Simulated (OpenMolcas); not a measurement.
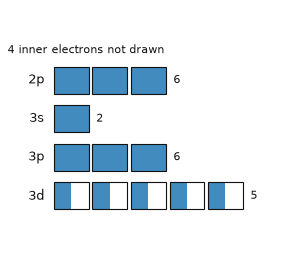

The outer shells of the leading configuration of the lowest level: a box for each of the 2l + 1 orbitals, shaded by the share of the shell that is filled, with the electron count at the right.

# Multiconfigurational calculation: Fe³⁺ (part 1 of 2)

Fe³⁺, among 6 point charges of −1 e at 2.01 Å, tetragonal octahedron (D4h), axial distortion 1.14, whose field is part of the energies. Computed at this level: state-averaged CASSCF, active space 5 electrons in the shell 3d, basis ANO-RCC-VDZP, DKH2 scalar Hamiltonian, spin-orbit coupling by RASSI with atomic mean-field integrals (OpenMolcas).

Results in brief:

- outcome: converged
- energy of the lowest spin-free term: −1274.02348 hartree
- energy of the lowest spin-orbit level: −1274.02361 hartree
- largest spread among components of a term: 0.0 cm⁻¹
- hardware: 1 thread of Arm Neoverse V2, 24 GiB of memory available, shared host
- wall time: 20 s

Remarks:

Without dynamic correlation the splittings between terms come out too large, often by 20 to 50 %. To bear in mind: point charges lack covalency, field too small at true ligand charges; small active space favours high spin, ground spin may be wrong.

Input file:
```
&GATEWAY
Coord
1

Fe 0.0 0.0 0.0
Basis=ANO-RCC-VDZP
Group=XYZ
NoMove
AngMom=0.0 0.0 0.0
AMFI
XField
3 Angstrom 0
2.010000 0.000000 0.000000 -1.000000
0.000000 2.010000 0.000000 -1.000000
0.000000 0.000000 2.291400 -1.000000
&SEWARD
&RASSCF
FileOrb=start.orb
Symmetry=1
Spin=6
nActEl=5 0 0
Inactive=3 6
Ras2=5 0
CIRoot=1 1 1
SDav=1
CIMx=300
Iter=120 100
PrWF=0.3
OrbListing=Nothing
MaxOrb=0
>>> COPY $Project.JobIph JOB001
&RASSCF
FileOrb=start.orb
Symmetry=1
Spin=4
nActEl=5 0 0
Inactive=3 6
Ras2=5 0
CIRoot=24 24 1
SDav=24
CIMx=300
Iter=120 100
PrWF=0.3
OrbListing=Nothing
MaxOrb=0
>>> COPY $Project.JobIph JOB002
&RASSCF
FileOrb=start.orb
Symmetry=1
Spin=2
nActEl=5 0 0
Inactive=3 6
Ras2=5 0
CIRoot=75 75 1
SDav=75
CIMx=300
Iter=120 100
PrWF=0.3
OrbListing=Nothing
MaxOrb=0
>>> COPY $Project.JobIph JOB003
&RASSI
NrOfJobIphs=3 1 24 75
1
1 2 3 4 5 6 7 8 9 10 11 12 13 14 15 16 17 18 19 20 21 22 23 24
1 2 3 4 5 6 7 8 9 10 11 12 13 14 15 16 17 18 19 20 21 22 23 24 25 26 27
28 29 30 31 32 33 34 35 36 37 38 39 40 41 42 43 44 45 46 47 48 49 50 51
52 53 54 55 56 57 58 59 60 61 62 63 64 65 66 67 68 69 70 71 72 73 74 75
IphNames
JOB001
JOB002
JOB003
EJob
SpinOrbit
DIPRint=1.0
SOCoupling=1000.0
Subsets=2
Property=9
'ANGMOM' 1 'ANGMOM' 2 'ANGMOM' 3 'MLTPL  1' 1 'MLTPL  1' 2 'MLTPL  1' 3
'AMFI' 1 'AMFI' 2 'AMFI' 3
SOProperty=3
'ANGMOM' 1 'ANGMOM' 2 'ANGMOM' 3
```

The file start.orb holds starting orbitals from an earlier step. A driver script formed the levels outside the program, from RASSI's spin-orbit matrix and the active-space energies, averaged over the components of each term or state.

Run as:
```bash
OMP_NUM_THREADS=1 MOLCAS_MEM=1689 MOLCAS_PROJECT=a pymolcas a.inp > a.log  # once for each step of the input, in one work folder
```

The program's output (extracts):
```
--- SEWARD ---
Basis set label: FE.ANO-RCC...5S4P2D1F.

      Electronic valence basis set:
      ------------------
      Associated Effective Charge  26.000000 au
      Associated Actual Charge     26.000000 au
      Nuclear Model: Point charge

      Shell  nPrim  nBasis  Cartesian Spherical Contaminant
         s      21       5        X
         p      15       4        X
         d      10       2                 X
         f       6       1                 X
                  Relativistic Douglas-Kroll-Hess integrals:
                    - DKH order of Hamiltonian: 2
                    - DKH order of Properties : 0
                  Atomic mean-field integrals
--- RASSCF ---
Wave function specifications:
      -----------------------------

      Number of closed shell electrons          18
      Number of electrons in active shells       5
      Max number of holes in RAS1 space          0
      Max nr of electrons in RAS3 space          0
      Number of inactive orbitals                9
      Number of active orbitals                  5
      Number of secondary orbitals              20
      Spin quantum number                      2.5
      State symmetry                             1
Orbital specifications:
      -----------------------

      Symmetry species                           1   2
                                                ag  au
      Frozen orbitals                            0   0
      Inactive orbitals                          3   6
      Active orbitals                            5   0
      RAS1 orbitals                              0   0
      RAS2 orbitals                              5   0
      RAS3 orbitals                              0   0
      Secondary orbitals                         7  13
      Deleted orbitals                           0   0
      Number of basis functions                 15  19
      Number of CSFs                             1
      Number of root(s) required                 1
      Iter CI   SX   CI       RASSCF       Energy    max ROT     max BLB   max BLB  Level Ln srch  Step   QN
          iter iter root      energy       change     param      element    value   shift minimum  type update
 Nr of preliminary CI iterations:   1
      Total energies have been shifted. Add                -1000.00 au
        1   1    6    1  -273.73672650    0.00E+00  -1.89E-01*   4  10 2 -3.84E-01*  0.00   0.00    SX    NO
        2   1    5    1  -273.98687104   -2.50E-01*  6.30E-02    6  12 2  2.82E-01*  0.09   0.00    SX    NO
        3   1    5    1  -274.01272371   -2.59E-02* -4.46E-02    4  10 2 -9.98E-02*  0.00   0.00    SX    NO
        4   1    5    1  -274.01934981   -6.63E-03*  2.74E-02    6  12 2  7.05E-02*  0.02   0.00    SX    NO
        5   1    5    1  -274.02173298   -2.38E-03* -1.04E-02    5  11 2 -4.34E-02*  0.00   0.61    QN   YES
        6   1    4    1  -274.02347549   -1.74E-03*  6.35E-04    4  10 2 -1.87E-03*  0.00   1.05    QN   YES
        7   1    3    1  -274.02348022   -4.72E-06*  5.25E-05    6  12 2  6.27E-05   0.00   0.99    QN   YES
        8   1    3    1  -274.02348022   -2.55E-09   2.10E-05    6  10 1 -2.06E-05   0.00   0.72    QN   YES
      Convergence after  8 iterations
        9   1    3    1  -274.02348022   -7.13E-10   2.10E-05    4  10 2 -2.50E-06   0.00   0.72    QN   YES
      Natural orbitals and occupation numbers for root  1
      sym 1:   1.000000   1.000000   1.000000   1.000000   1.000000
::    RASSCF root number  1 Total energy:  -1274.02348022
--- RASSCF ---
Wave function specifications:
      -----------------------------

      Number of closed shell electrons          18
      Number of electrons in active shells       5
      Max number of holes in RAS1 space          0
      Max nr of electrons in RAS3 space          0
      Number of inactive orbitals                9
      Number of active orbitals                  5
      Number of secondary orbitals              20
      Spin quantum number                      1.5
      State symmetry                             1
Orbital specifications:
      -----------------------

      Symmetry species                           1   2
                                                ag  au
      Frozen orbitals                            0   0
      Inactive orbitals                          3   6
      Active orbitals                            5   0
      RAS1 orbitals                              0   0
      RAS2 orbitals                              5   0
      RAS3 orbitals                              0   0
      Secondary orbitals                         7  13
      Deleted orbitals                           0   0
      Number of basis functions                 15  19
      Number of CSFs                            24
      Number of root(s) required                24
      Iter CI   SX   CI       RASSCF       Energy    max ROT     max BLB   max BLB  Level Ln srch  Step   QN
          iter iter root      energy       change     param      element    value   shift minimum  type update
 Nr of preliminary CI iterations:   1
      Total energies have been shifted. Add                -1000.00 au
        1   1    4    0  -273.80652585    0.00E+00   1.75E-02    8  15 1 -2.37E-02*  0.00   0.00    SX    NO
        2   1    4    0  -273.80760941   -1.08E-03* -8.08E-03    5  11 2 -2.48E-02*  0.00   0.00    SX    NO
        3   1    4    0  -273.80784671   -2.37E-04* -5.74E-03    6  10 2  1.34E-02*  0.00   0.00    SX    NO
        4   1    4    0  -273.80794268   -9.60E-05*  3.73E-03    6  10 2 -9.17E-03*  0.00   0.00    SX    NO
        5   1    4    0  -273.80798507   -4.24E-05*  1.48E-03    5  11 2  6.00E-03*  0.00   0.60    QN   YES
        6   1    3    0  -273.80801718   -3.21E-05* -5.31E-06    5  11 2  3.01E-05   0.00   1.00    QN   YES
        7   1    2    0  -273.80801718   -5.60E-10   1.38E-06    6  10 1 -8.64E-07   0.00   1.00    QN   YES
      Convergence after  7 iterations
        8   1    2    0  -273.80801718   -3.18E-12   1.38E-06    6  10 1  4.42E-07   0.00   1.00    QN   YES
      Natural orbitals and occupation numbers for root  1
      sym 1:   1.029443   1.192897   0.837012   1.133555   0.807093
      Natural orbitals and occupation numbers for root  2
      sym 1:   1.029443   1.133555   0.837012   1.192897   0.807093
      Natural orbitals and occupation numbers for root  3
      sym 1:   1.441113   1.000000   1.000000   1.000000   0.558887
::    RASSCF root number  1 Total energy:  -1273.85478533
::    RASSCF root number  2 Total energy:  -1273.85478533
::    RASSCF root number  3 Total energy:  -1273.85461064
::    RASSCF root number  4 Total energy:  -1273.85395170
::    RASSCF root number  5 Total energy:  -1273.85395170
::    RASSCF root number  6 Total energy:  -1273.85370608
::    RASSCF root number  7 Total energy:  -1273.85368893
::    RASSCF root number  8 Total energy:  -1273.85350531
::    RASSCF root number  9 Total energy:  -1273.85283157
::    RASSCF root number 10 Total energy:  -1273.82740345
::    RASSCF root number 11 Total energy:  -1273.82740345
::    RASSCF root number 12 Total energy:  -1273.82507076
::    RASSCF root number 13 Total energy:  -1273.81282982
::    RASSCF root number 14 Total energy:  -1273.81275255
::    RASSCF root number 15 Total energy:  -1273.81174095
::    RASSCF root number 16 Total energy:  -1273.81174095
::    RASSCF root number 17 Total energy:  -1273.81135710
::    RASSCF root number 18 Total energy:  -1273.73947959
::    RASSCF root number 19 Total energy:  -1273.73926518
::    RASSCF root number 20 Total energy:  -1273.73926518
::    RASSCF root number 21 Total energy:  -1273.73862579
::    RASSCF root number 22 Total energy:  -1273.73679286
::    RASSCF root number 23 Total energy:  -1273.73679286
::    RASSCF root number 24 Total energy:  -1273.73607530
--- RASSCF ---
Wave function specifications:
      -----------------------------

      Number of closed shell electrons          18
      Number of electrons in active shells       5
      Max number of holes in RAS1 space          0
      Max nr of electrons in RAS3 space          0
      Number of inactive orbitals                9
      Number of active orbitals                  5
      Number of secondary orbitals              20
      Spin quantum number                      0.5
      State symmetry                             1
Orbital specifications:
      -----------------------

      Symmetry species                           1   2
                                                ag  au
      Frozen orbitals                            0   0
      Inactive orbitals                          3   6
      Active orbitals                            5   0
      RAS1 orbitals                              0   0
      RAS2 orbitals                              5   0
      RAS3 orbitals                              0   0
      Secondary orbitals                         7  13
      Deleted orbitals                           0   0
      Number of basis functions                 15  19
      Number of CSFs                            75
      Number of root(s) required                75
      Iter CI   SX   CI       RASSCF       Energy    max ROT     max BLB   max BLB  Level Ln srch  Step   QN
          iter iter root      energy       change     param      element    value   shift minimum  type update
 Nr of preliminary CI iterations:   1
      Total energies have been shifted. Add                -1000.00 au
        1   1    4    0  -273.67963856    0.00E+00   1.04E-02    4  11 1 -1.43E-02*  0.00   0.00    SX    NO
        2   1    4    0  -273.68003458   -3.96E-04* -4.74E-03    6  10 2 -1.50E-02*  0.00   0.00    SX    NO
        3   1    4    0  -273.68011979   -8.52E-05*  3.39E-03    6  10 2  8.06E-03*  0.00   0.00    SX    NO
        4   1    4    0  -273.68015467   -3.49E-05*  2.20E-03    6  10 2 -5.54E-03*  0.00   0.00    SX    NO
        5   1    4    0  -273.68016994   -1.53E-05*  8.74E-04    6  10 2  3.62E-03*  0.00   0.60    QN   YES
        6   1    3    0  -273.68018158   -1.16E-05* -2.23E-06    5  11 2  9.77E-06   0.00   1.00    QN   YES
        7   1    2    0  -273.68018158   -7.82E-11   1.54E-07    6  10 1 -9.68E-08   0.00   1.00    QN   YES
      Convergence after  7 iterations
        8   1    2    0  -273.68018158    1.14E-12   1.54E-07    6  10 1  4.18E-08   0.00   1.00    QN   YES
      Natural orbitals and occupation numbers for root  1
      sym 1:   1.060576   1.212664   0.775250   1.212664   0.738846
      Natural orbitals and occupation numbers for root  2
      sym 1:   1.185124   1.018028   0.843041   1.233557   0.720250
      Natural orbitals and occupation numbers for root  3
      sym 1:   1.185124   1.233557   0.843041   1.018028   0.720250
::    RASSCF root number  1 Total energy:  -1273.78306087
::    RASSCF root number  2 Total energy:  -1273.78276205
::    RASSCF root number  3 Total energy:  -1273.78276205
::    RASSCF root number  4 Total energy:  -1273.78241757
::    RASSCF root number  5 Total energy:  -1273.78214878
::    RASSCF root number  6 Total energy:  -1273.78207183
::    RASSCF root number  7 Total energy:  -1273.78207183
::    RASSCF root number  8 Total energy:  -1273.78197163
::    RASSCF root number  9 Total energy:  -1273.78194306
::    RASSCF root number 10 Total energy:  -1273.78179289
::    RASSCF root number 11 Total energy:  -1273.78170032
::    RASSCF root number 12 Total energy:  -1273.78170032
::    RASSCF root number 13 Total energy:  -1273.78119686
::    RASSCF root number 14 Total energy:  -1273.75434872
::    RASSCF root number 15 Total energy:  -1273.75218218
::    RASSCF root number 16 Total energy:  -1273.75218218
::    RASSCF root number 17 Total energy:  -1273.74978051
::    RASSCF root number 18 Total energy:  -1273.74949612
::    RASSCF root number 19 Total energy:  -1273.74401787
::    RASSCF root number 20 Total energy:  -1273.74401787
::    RASSCF root number 21 Total energy:  -1273.74394543
::    RASSCF root number 22 Total energy:  -1273.74308410
::    RASSCF root number 23 Total energy:  -1273.74197450
::    RASSCF root number 24 Total energy:  -1273.74197450
::    RASSCF root number 25 Total energy:  -1273.73866515
::    RASSCF root number 26 Total energy:  -1273.72893631
::    RASSCF root number 27 Total energy:  -1273.72878075
::    RASSCF root number 28 Total energy:  -1273.72878075
::    RASSCF root number 29 Total energy:  -1273.72754090
::    RASSCF root number 30 Total energy:  -1273.72671912
```

(Continued in part 2.)
